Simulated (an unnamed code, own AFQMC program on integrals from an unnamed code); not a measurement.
**Ge2H4 (singlet): AFQMC on the coupled-cluster ladder at distance Ge1–Ge2 = 2.751 Å, 6-31G**

How near does AFQMC come to the top of the ladder for Ge2H4 (singlet)?

Computed with the unnamed code, Gaussian basis, and an in-house AFQMC program on its integrals; all values are calculated. Level: 6-31G, frozen cores.

To be run: PBE (unrestricted); r2SCAN (unrestricted); PBE0 (unrestricted); B3LYP (unrestricted); wB97M-V (unrestricted); B2PLYP (unrestricted); CCSD(T) on RHF; CCSDT(Q) on RHF; Phaseless AFQMC, CISD trial on RHF; Phaseless AFQMC, single-determinant trial on RHF; Free-projection AFQMC, CISD trial on RHF; Free-projection AFQMC, CISD trial on RHF; UHF; CCSD(T) on UHF; CCSDT(Q) on UHF; Free-projection AFQMC, CISD trial on UHF.

5 further runs of the same task are left out: 5 that didn't finish.

## (1) What is computed

The geometry derives from a PBE0/def2-TZVP stationary point (not a proven minimum). One bond is set to the value named and the two fragments are kept rigid. No spin-orbit coupling is included. The filled d shell of Ge may be among the frozen orbitals whatever the setting's name suggests; the logs give the count.

6 atoms, charge 0, spin multiplicity 1.

Atoms are counted from 1 here; the program's logs count them from 0.

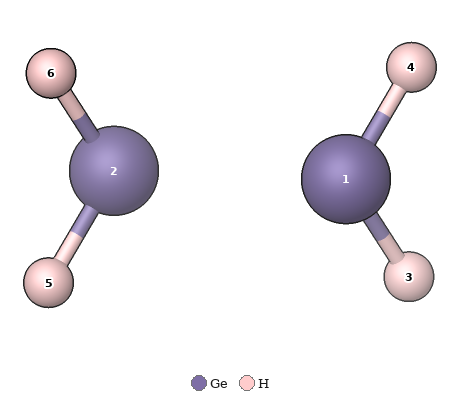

The structure; germanium purple, hydrogen pink; atoms are numbered from 1 in the order of the file.

## (2) PBE (unrestricted)

in.yaml reads:

```yaml
crystal:
  periodic: [false, false, false]
  atoms:
    - {symbol: Ge, position_ang: [-0.058903, 0.000000, 1.374238]}
    - {symbol: Ge, position_ang: [0.058903, 0.000000, -1.374238]}
    - {symbol: H, position_ang: [0.465216, -1.257455, 2.091011]}
    - {symbol: H, position_ang: [0.465216, 1.257455, 2.091011]}
    - {symbol: H, position_ang: [-0.465216, -1.257455, -2.091011]}
    - {symbol: H, position_ang: [-0.465216, 1.257455, -2.091011]}
basis:
  gaussian: {orbitals: 6-31G}
magnetization: {spin_polarized: true, initial_magnetization: 0}
hamiltonian: {xc: {name: PBE}}
output: {orbitals: {seedname: orbitals}}
```

On the command line:

```sh
$ dft run in.yaml --threads 1 --pin off --events-out ev --progress --plain --max-ram 1382MiB
```

Standard output:

```text
Functional definition: PBE
  name "PBE"
  cite "Perdew, Burke & Ernzerhof, Phys. Rev. Lett. 77, 3865 (1996) doi:10.1103/PhysRevLett.77.3865"
  parent pbe
  parameter kappa = 0.804
  parameter beta = 0.06672455060314922
  exchange = pbe_x(kappa = kappa, mu = beta*pi^2/3)
  correlation = pbe_c(beta = beta)
836 factors; their error is unknown
mean field evaluation 1: about -113062.1008 eV, gradient 1.2e1 eV
mean field evaluation 2: about -113062.5178 eV, gradient 9.3e0 eV
mean field evaluation 4: about -113062.6822 eV, gradient 6.2e-2 eV
mean field evaluation 8: about -113062.6585 eV, gradient 1.3e-2 eV
mean field evaluation 16: about -113062.6585 eV, gradient 3.9e-5 eV
mean field -113062.65849990 eV, -4154.9760632490 hartree, gradient 1.4e-6 eV, S^2 0.000000; 1 other end points of the search recorded, 0 dependent functions left out
reference -113062.65854193 eV, -4154.9760647933 hartree; 34, 34 occupied and 32, 32 virtual orbitals, 836 factors
Total energy: -113062.65854193 eV, -4154.9760647933 hartree
```

It took 4 s on 1 thread of Arm Neoverse V2, shared host.

From the report: ⟨S²⟩ of the determinant 0.000 (pure singlet: 0.00).

## (3) r2SCAN (unrestricted)

Changes to in.yaml since step 2:

```diff
@@ -12,3 +12,2 @@
 magnetization: {spin_polarized: true, initial_magnetization: 0}
-hamiltonian: {xc: {name: PBE}}
-output: {orbitals: {seedname: orbitals}}
+hamiltonian: {xc: {name: r2SCAN}}
```

The command is unchanged.

Standard output (excerpt; [...] marks lines left out):

```text
Functional definition: r2SCAN
  name "r2SCAN"
  cite "Furness, Kaplan, Ning, Perdew & Sun, J. Phys. Chem. Lett. 11, 8208 (2020) doi:10.1021/acs.jpclett.0c02405"
  cite "Furness, Kaplan, Ning, Perdew & Sun, J. Phys. Chem. Lett. 11, 9248 (2020) doi:10.1021/acs.jpclett.0c03077"
  parent r2scan
[...]
836 factors; their error is unknown
[...]
mean field -113078.96061143 eV, -4155.5751547977 hartree, gradient 2.3e-5 eV, S^2 0.376101; 4 other end points of the search recorded, 0 dependent functions left out
reference -113078.96062811 eV, -4155.5751554106 hartree; 34, 34 occupied and 32, 32 virtual orbitals, 836 factors
Total energy: -113078.96062811 eV, -4155.5751554106 hartree
```

Run time: 11 s. Hardware: 1 thread of Arm Neoverse V2, shared host.

From the report: ⟨S²⟩ of the determinant 0.376 (pure singlet: 0.00).

## (4) PBE0 (unrestricted)

Changes to in.yaml since step 3:

```diff
@@ -12,2 +12,3 @@
 magnetization: {spin_polarized: true, initial_magnetization: 0}
-hamiltonian: {xc: {name: r2SCAN}}
+hamiltonian: {xc: {name: PBE0}}
+output: {orbitals: {seedname: orbitals}}
```

Same command.

Standard output (excerpt; [...] marks lines left out):

```text
Functional definition: PBE0
  name "PBE0"
  cite "Adamo & Barone, J. Chem. Phys. 110, 6158 (1999) doi:10.1063/1.478522"
  cite "Perdew, Burke & Ernzerhof, Phys. Rev. Lett. 77, 3865 (1996) doi:10.1103/PhysRevLett.77.3865"
  parent pbe
[...]
629 factors; integrals over basis functions are off by at most 4.5e-4 eV
[...]
mean field -113065.81793887 eV, -4155.0921704896 hartree, gradient 1.0e-5 eV, S^2 0.368951; 4 other end points of the search recorded, 0 dependent functions left out
reference -113065.81797200 eV, -4155.0921717070 hartree; 34, 34 occupied and 32, 32 virtual orbitals, 629 factors
Total energy: -113065.81797200 eV, -4155.0921717070 hartree
```

Run time: 6.5 s. Hardware: 1 thread of Arm Neoverse V2, shared host.

From the report: ⟨S²⟩ of the determinant 0.369 (pure singlet: 0.00).

## (5) B3LYP (unrestricted)

Changes to in.yaml since step 4:

```diff
@@ -12,3 +12,2 @@
 magnetization: {spin_polarized: true, initial_magnetization: 0}
-hamiltonian: {xc: {name: PBE0}}
-output: {orbitals: {seedname: orbitals}}
+hamiltonian: {xc: {name: B3LYP}}
```

The command is unchanged.

Standard output (excerpt; [...] marks lines left out):

```text
Functional definition: B3LYP
  name "B3LYP"
  cite "Stephens, Devlin, Chabalowski & Frisch, J. Phys. Chem. 98, 11623 (1994) doi:10.1021/j100096a001"
  cite "Becke, Phys. Rev. A 38, 3098 (1988) doi:10.1103/PhysRevA.38.3098"
  cite "Lee, Yang & Parr, Phys. Rev. B 37, 785 (1988) doi:10.1103/PhysRevB.37.785"
  cite "Vosko, Wilk & Nusair, Can. J. Phys. 58, 1200 (1980) doi:10.1139/p80-159"
[...]
629 factors; integrals over basis functions are off by at most 4.5e-4 eV
[...]
mean field -113082.89599311 eV, -4155.7197774069 hartree, gradient 4.2e-6 eV, S^2 0.054931; 4 other end points of the search recorded, 0 dependent functions left out
reference -113082.89624097 eV, -4155.7197865154 hartree; 34, 34 occupied and 32, 32 virtual orbitals, 629 factors
Total energy: -113082.89624097 eV, -4155.7197865154 hartree
```

It took 9 s on 1 thread of Arm Neoverse V2, shared host.

From the report: ⟨S²⟩ of the determinant 0.055 (pure singlet: 0.00).

## (6) wB97M-V (unrestricted)

Changes to in.yaml since step 5:

```diff
@@ -12,2 +12,3 @@
 magnetization: {spin_polarized: true, initial_magnetization: 0}
-hamiltonian: {xc: {name: B3LYP}}
+hamiltonian: {xc: {name: wB97M-V}}
+output: {orbitals: {seedname: orbitals}}
```

Launched as before.

Standard output (excerpt; [...] marks lines left out):

```text
Functional definition: wB97M-V
  name "wB97M-V"
  cite "Mardirossian & Head-Gordon, J. Chem. Phys. 144, 214110 (2016) doi:10.1063/1.4952647"
  cite "Becke, J. Chem. Phys. 107, 8554 (1997) doi:10.1063/1.475007"
  cite "Vydrov & Van Voorhis, J. Chem. Phys. 133, 244103 (2010) doi:10.1063/1.3521275"
  # Of w^i u^j: cxij and so on, Table III.
[...]
  gx(w, u) = 1 - cx + cx01*u + cx10*w
  gss(w, u) = css00 + css04*u^4 + css10*w + css20*w^2 + css43*w^4*u^3
  gos(w, u) = cos00 + cos10*w + (cos20 + cos21*u)*w^2 + (cos60 + cos61*u)*w^6
[...]
      + integral(e_c_pw_mod_opposite_spin*gos(b97_w_opposite, b97_u_opposite)) + vv10(b, c)
629 factors; integrals over basis functions are off by at most 4.5e-4 eV
177 factors; integrals over basis functions are off by at most 1.7e-5 eV
[...]
mean field -113073.23395345 eV, -4155.3647039985 hartree, gradient 3.7e-5 eV, S^2 0.460891; 4 other end points of the search recorded, 0 dependent functions left out
reference -113073.23400217 eV, -4155.3647057891 hartree; 34, 34 occupied and 32, 32 virtual orbitals, 629 factors
Total energy: -113073.23400217 eV, -4155.3647057891 hartree
```

It took 29 s on 1 thread of Arm Neoverse V2, shared host; peak memory 0.33 GiB.

From the report: ⟨S²⟩ of the determinant 0.461 (pure singlet: 0.00).

## (7) B2PLYP (unrestricted)

Changes to in.yaml since step 6:

```diff
@@ -12,3 +12,3 @@
 magnetization: {spin_polarized: true, initial_magnetization: 0}
-hamiltonian: {xc: {name: wB97M-V}}
-output: {orbitals: {seedname: orbitals}}
+hamiltonian: {xc: {name: B2PLYP}}
+correlation: {electrons: outside_noble_gas}
```

Launched as before.

Standard output (excerpt; [...] marks lines left out):

```text
Functional definition: B2PLYP
  name "B2PLYP"
  cite "Grimme, J. Chem. Phys. 124, 034108 (2006) doi:10.1063/1.2148954"
  cite "Becke, Phys. Rev. A 38, 3098 (1988) doi:10.1103/PhysRevA.38.3098"
  cite "Lee, Yang & Parr, Phys. Rev. B 37, 785 (1988) doi:10.1103/PhysRevB.37.785"
[...]
629 factors; integrals over basis functions are off by at most 4.5e-4 eV
[...]
mean field -113055.65365253 eV, -4154.7186398560 hartree, gradient 2.0e-6 eV, S^2 0.546296; 4 other end points of the search recorded, 0 dependent functions left out
28 core orbitals not correlated: weight in the atoms' cores, before any rotation towards them, 0.998 or more for the frozen orbitals, at most 0.002 for the correlated occupied ones
reference -113055.65381088 eV, -4154.7186456752 hartree; 6, 6 occupied and 32, 32 virtual orbitals, 629 factors
second order -3.51077550 eV of doubles, -0.00000000 eV of singles
Total energy: -113056.60172026 eV, -4154.7534807026 hartree
```

Wall time 9 s (1 thread of Arm Neoverse V2, shared host).

From the report: ⟨S²⟩ of the determinant 0.546 (pure singlet: 0.00). The determinant is far from a pure spin state, so its energy mixes those of several spin states (harmless only where they are near-degenerate, as at dissociation).

## (8) CCSD(T) on RHF

Changes to in.yaml since step 7:

```diff
@@ -11,4 +11,3 @@
   gaussian: {orbitals: 6-31G}
-magnetization: {spin_polarized: true, initial_magnetization: 0}
-hamiltonian: {xc: {name: B2PLYP}}
-correlation: {electrons: outside_noble_gas}
+magnetization: {spin_polarized: false}
+correlation: {method: ccsd_t, electrons: outside_noble_gas, hamiltonian_folder: ham}
```

The command is unchanged.

Standard output (excerpt; [...] marks lines left out):

```text
Functional definition: HF
  name "HF"
  cite "Fock, Z. Phys. 61, 126 (1930) doi:10.1007/BF01340294"
  parent pbe
[...]
629 factors; integrals over basis functions are off by at most 4.5e-4 eV
[...]
mean field -112989.23343634 eV, -4152.2777419325 hartree, gradient 6.8e-6 eV, S^2 0.000000; 0 other end points of the search recorded, 0 dependent functions left out; unrestricted orbitals would lower it
28 core orbitals not correlated: weight in the atoms' cores, before any rotation towards them, 0.998 or more for the frozen orbitals, at most 0.001 for the correlated occupied ones
reference -112989.23343634 eV, -4152.2777419325 hartree; 6, 6 occupied and 32, 32 virtual orbitals, 629 factors
second order -3.02109359 eV of doubles, -0.00000000 eV of singles
cycle   1  -3.65791265 eV  change   -6.4e-1 eV  update   1.0e-1
[...]
cycle  10  -4.17416029 eV  change    7.7e-6 eV  update   1.3e-5
perturbative correction -0.15805241 eV, -0.0058083189 hartree
Total energy: -112993.56564905 eV, -4152.4369478128 hartree
```

It took 1.3 s on 1 thread of Arm Neoverse V2, shared host.

From the report: correlation -4.3322 eV; T1 0.042; largest double amplitude 0.29.

This run also writes the integrals to the folder ham.

## (9) CCSDT(Q) on RHF

Changes to in.yaml since step 8:

```diff
@@ -12,2 +12,2 @@
 magnetization: {spin_polarized: false}
-correlation: {method: ccsd_t, electrons: outside_noble_gas, hamiltonian_folder: ham}
+correlation: {method: ccsdt_q, electrons: outside_noble_gas}
```

The command is unchanged.

Standard output (excerpt; [...] marks lines left out):

```text
Functional definition: HF
  name "HF"
  cite "Fock, Z. Phys. 61, 126 (1930) doi:10.1007/BF01340294"
  parent pbe
[...]
1133 factors; integrals over basis functions are off by at most 9.5e-8 eV
[...]
mean field -112989.23406699 eV, -4152.2777651082 hartree, gradient 8.6e-6 eV, S^2 0.000000; 0 other end points of the search recorded, 0 dependent functions left out; unrestricted orbitals would lower it
28 core orbitals not correlated: weight in the atoms' cores, before any rotation towards them, 0.998 or more for the frozen orbitals, at most 0.001 for the correlated occupied ones
reference -112989.23406699 eV, -4152.2777651082 hartree; 6, 6 occupied and 32, 32 virtual orbitals, 1133 factors
second order -3.02120932 eV of doubles, -0.00000000 eV of singles
cycle   1  -3.65796884 eV  change   -6.4e-1 eV  update   1.1e-1
[...]
cycle  16  -4.37278827 eV  change    8.5e-7 eV  update   3.7e-7
perturbative correction -0.01613373 eV, -0.0005929038 hartree
Total energy: -112993.62298899 eV, -4152.4390550171 hartree
```

Wall time 6 s (1 thread of Arm Neoverse V2, shared host).

From the report: correlation -4.3889 eV; T1 0.045; largest double amplitude 0.34.

## (10) Phaseless AFQMC, CISD trial on RHF

It reads the integrals that the CCSD(T) run on this determinant wrote.

On the command line:

```sh
$ afqmc ham --method phaseless --trial cisd --walkers 60 --populations 1 --least-time 40 --time-step 0.005 --steps-per-block 50 --equilibration-blocks 28 --max-blocks 300 --target-error 0.00042 --factor-cut 1e-05 --seed 8277 --release-times 0.24,0.51,0.99,1.62,2.4 --release-step 0.03 --release-every 4 --taylor-order 6
```

Standard output:

```text
orbitals 38  electrons 6 6  factors 326 of 629
reference energy -4152.27774193 Eh
CCSD correlation -0.15339757 Eh in 12 cycles, weight of the determinant in the CISD state 0.7974
energy of the start -4152.431140 Eh
 block  time / (1/Eh)  mean weight  energy / Eh
     1     0.250  1.0014  -4152.428797
     2     0.500  0.9992  -4152.429505
     3     0.750  0.9997  -4152.429509
     4     1.000  0.9995  -4152.429911
     5     1.250  0.9997  -4152.431715
     6     1.500  1.0016  -4152.432558
     7     1.750  0.9989  -4152.433996
     8     2.000  1.0005  -4152.436178
     9     2.250  0.9990  -4152.437205
    10     2.500  1.0013  -4152.438627
    13     3.250  1.0007  -4152.438671
    19     4.750  1.0013  -4152.435998
    25     6.250  1.0003  -4152.433321
    31     7.750  1.0012  -4152.433679
    37     9.250  0.9994  -4152.433771
    43    10.750  1.0010  -4152.437844
    49    12.250  1.0009  -4152.434623
    55    13.750  0.9995  -4152.434323
    61    15.250  1.0003  -4152.436404
    67    16.750  0.9999  -4152.434614
    73    18.250  1.0002  -4152.437545
    79    19.750  0.9995  -4152.435088
    85    21.250  1.0009  -4152.437160
    91    22.750  0.9988  -4152.441285
    97    24.250  0.9983  -4152.434013
   103    25.750  1.0018  -4152.438375
   109    27.250  0.9991  -4152.432214
   115    28.750  0.9999  -4152.430768
   121    30.250  1.0012  -4152.435121
   127    31.750  0.9998  -4152.435253
   133    33.250  1.0001  -4152.438120
   139    34.750  1.0010  -4152.434363
   145    36.250  0.9991  -4152.440923
   151    37.750  1.0008  -4152.435140
   157    39.250  1.0003  -4152.437666
   163    40.750  1.0009  -4152.437238
   169    42.250  0.9997  -4152.433216
   175    43.750  1.0012  -4152.439861
   181    45.250  1.0009  -4152.440626
   187    46.750  1.0000  -4152.439899
   193    48.250  0.9999  -4152.440152
   199    49.750  1.0007  -4152.436994
   205    51.250  1.0005  -4152.434878
   211    52.750  1.0002  -4152.437029
   217    54.250  0.9976  -4152.437310
   223    55.750  1.0004  -4152.437335
   229    57.250  0.9990  -4152.442391
   235    58.750  1.0007  -4152.438706
   241    60.250  1.0016  -4152.438040
   247    61.750  1.0007  -4152.436110
   253    63.250  1.0006  -4152.437038
   259    64.750  1.0007  -4152.438550
   265    66.250  0.9992  -4152.434405
   271    67.750  1.0000  -4152.432348
   277    69.250  1.0010  -4152.439388
blocks merged  error / Eh  count
     1  0.000212  250
     2  0.000276  125
     4  0.000339  62
     8  0.000403  31
    16  0.000427  15
released: time / (1/Eh)  energy / Eh  error  mean overlap
  0.24  -4152.437355  0.000407  0.9976
  0.51  -4152.437576  0.000431  0.9983
  0.99  -4152.438032  0.000418  0.9998
  1.62  -4152.438206  0.000433  1.0032
  2.40  -4152.437661  0.000477  1.0085
energy -4152.437008 +/- 0.000403 Eh
```

Energy -112993.5673 ± 0.0110 eV. The run doesn't count as converged. Caveats: constraint bias not in the error; halves of the run differ.

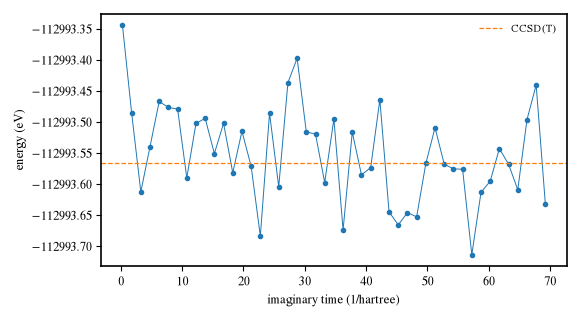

Block energies along the walk.

## (11) Phaseless AFQMC, single-determinant trial on RHF

It reads the integrals that the CCSD(T) run on this determinant wrote.

On the command line:

```sh
$ afqmc ham --method phaseless --trial hf --walkers 120 --populations 1 --least-time 40 --time-step 0.005 --steps-per-block 20 --equilibration-blocks 112 --max-blocks 600 --target-error 0.00126 --factor-cut 1e-05 --seed 6867 --taylor-order 6
```

Standard output:

```text
orbitals 38  electrons 6 6  factors 326 of 629
reference energy -4152.27774193 Eh
CCSD correlation -0.15339757 Eh in 12 cycles, weight of the determinant in the CISD state 0.7974
energy of the start -4152.277742 Eh
 block  time / (1/Eh)  mean weight  energy / Eh
     1     0.100  1.0015  -4152.296290
     2     0.200  1.0003  -4152.313746
     3     0.300  0.9998  -4152.325042
     4     0.400  1.0006  -4152.339466
     5     0.500  0.9993  -4152.347919
     6     0.600  1.0008  -4152.359059
     7     0.700  1.0016  -4152.361165
     8     0.800  1.0020  -4152.365831
     9     0.900  1.0003  -4152.374393
    10     1.000  1.0010  -4152.386536
    18     1.800  1.0003  -4152.407700
    35     3.500  1.0003  -4152.402968
    52     5.200  1.0007  -4152.422500
    69     6.900  0.9995  -4152.432258
    86     8.600  0.9983  -4152.434906
   103    10.300  0.9992  -4152.436477
   120    12.000  0.9992  -4152.449207
   137    13.700  1.0004  -4152.449424
   154    15.400  1.0000  -4152.447726
   171    17.100  0.9994  -4152.426112
   188    18.800  1.0000  -4152.415177
   205    20.500  0.9985  -4152.417373
   222    22.200  0.9999  -4152.414757
   239    23.900  0.9996  -4152.427177
   256    25.600  1.0009  -4152.444356
   273    27.300  0.9993  -4152.440278
   290    29.000  0.9988  -4152.417906
   307    30.700  1.0002  -4152.439409
   324    32.400  1.0011  -4152.436730
   341    34.100  1.0004  -4152.438163
   358    35.800  0.9993  -4152.416550
   375    37.500  1.0003  -4152.443049
   392    39.200  0.9972  -4152.421317
   409    40.900  0.9997  -4152.417673
   426    42.600  1.0005  -4152.442449
   443    44.300  0.9993  -4152.469800
   460    46.000  0.9995  -4152.463835
   477    47.700  0.9997  -4152.452176
   494    49.400  1.0000  -4152.428827
   511    51.100  1.0001  -4152.413271
   528    52.800  1.0002  -4152.417703
   545    54.500  0.9996  -4152.442884
   562    56.200  0.9999  -4152.441585
   579    57.900  1.0001  -4152.458200
   596    59.600  1.0003  -4152.442870
   613    61.300  0.9997  -4152.453533
   630    63.000  1.0007  -4152.437447
   647    64.700  1.0003  -4152.438259
   664    66.400  1.0007  -4152.437181
   681    68.100  1.0002  -4152.409983
   698    69.800  1.0011  -4152.421742
blocks merged  error / Eh  count
     1  0.000635  600
     2  0.000858  300
     4  0.001156  150
     8  0.001517  75
    16  0.001957  37
    32  0.002634  18
    64  0.002512  9
energy -4152.436408 +/- 0.002634 Eh
```

Energy -112993.5509 ± 0.0717 eV. The run doesn't count as converged. Caveats: constraint bias not in the error; error not settled; error above the target.

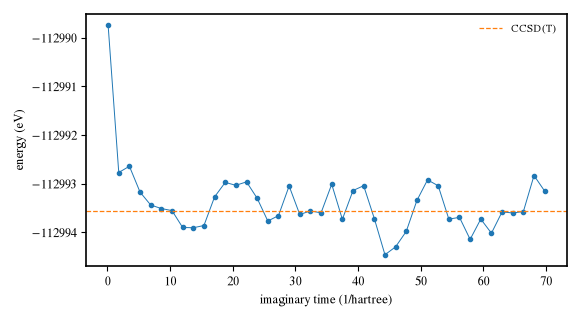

Block energies along the walk.

## (12) Free-projection AFQMC, CISD trial on RHF

It reads the integrals that the CCSD(T) run on this determinant wrote.

On the command line:

```sh
$ afqmc ham --method free --trial cisd --walkers 60 --time-step 0.03 --max-blocks 80 --target-error 0.00042 --factor-cut 1e-05 --seed 911 --times 0,0.21,0.42,0.81,1.2,1.8,2.4,3 --taylor-order 8
```

Standard output:

```text
orbitals 38  electrons 6 6  factors 326 of 629
reference energy -4152.27774193 Eh
CCSD correlation -0.15339757 Eh in 12 cycles, weight of the determinant in the CISD state 0.7974
repeat  energy at the last time / Eh  error
    10  -4152.438665  0.001203
    20  -4152.437705  0.000886
    30  -4152.437390  0.000687
    40  -4152.437268  0.000543
    50  -4152.437297  0.000465
    60  -4152.437081  0.000417
time / (1/Eh)  energy / Eh  error  mean overlap
  0.00  -4152.430379  0.000314  1.2439
  0.21  -4152.432265  0.000326  1.2479
  0.42  -4152.433666  0.000343  1.2456
  0.81  -4152.434913  0.000331  1.2521
  1.20  -4152.436014  0.000343  1.2510
  1.80  -4152.436959  0.000297  1.2499
  2.40  -4152.437025  0.000334  1.2617
  3.00  -4152.437118  0.000411  1.2821
energy -4152.437118 +/- 0.000411 Eh
```

Energy -112993.5703 ± 0.0112 eV. Caveats: remainder of the start not in the error.

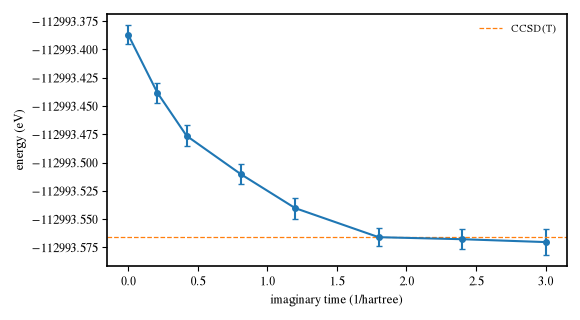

Energy against projection time, with error bars.

## (13) Free-projection AFQMC, CISD trial on RHF (settings varied)

It reads the integrals that the CCSD(T) run on this determinant wrote.

On the command line:

```sh
$ afqmc ham --method free --trial cisd --walkers 20 --time-step 0.05 --max-blocks 30 --target-error 0.00084 --factor-cut 0.0001 --seed 7831 --times 0,2,5,8,12 --taylor-order 6
```

Standard output:

```text
orbitals 38  electrons 6 6  factors 254 of 629
reference energy -4152.27774193 Eh
CCSD correlation -0.15339764 Eh in 12 cycles, weight of the determinant in the CISD state 0.7974
repeat  energy at the last time / Eh  error
    10  -4152.439369  0.012914
    20  -4152.438368  0.005647
    30  -4152.437570  0.003981
time / (1/Eh)  energy / Eh  error  mean overlap
  0.00  -4152.432295  0.001083  1.2656
  2.00  -4152.435744  0.000594  1.4000
  5.00  -4152.437689  0.001934  1.5414
  8.00  -4152.441096  0.002469  1.5454
 12.00  -4152.437570  0.003981  1.2740
energy -4152.437570 +/- 0.003981 Eh
```

Energy -112993.5826 ± 0.1083 eV. The run doesn't count as converged. Caveats: remainder of the start not in the error; phase noise grows fast; error above the target.

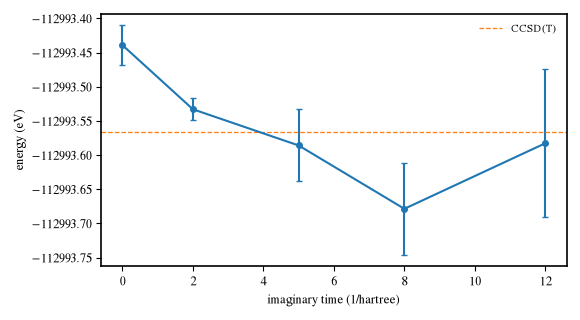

Energy against projection time, with error bars.

(Part 1 of 2 ends here.)
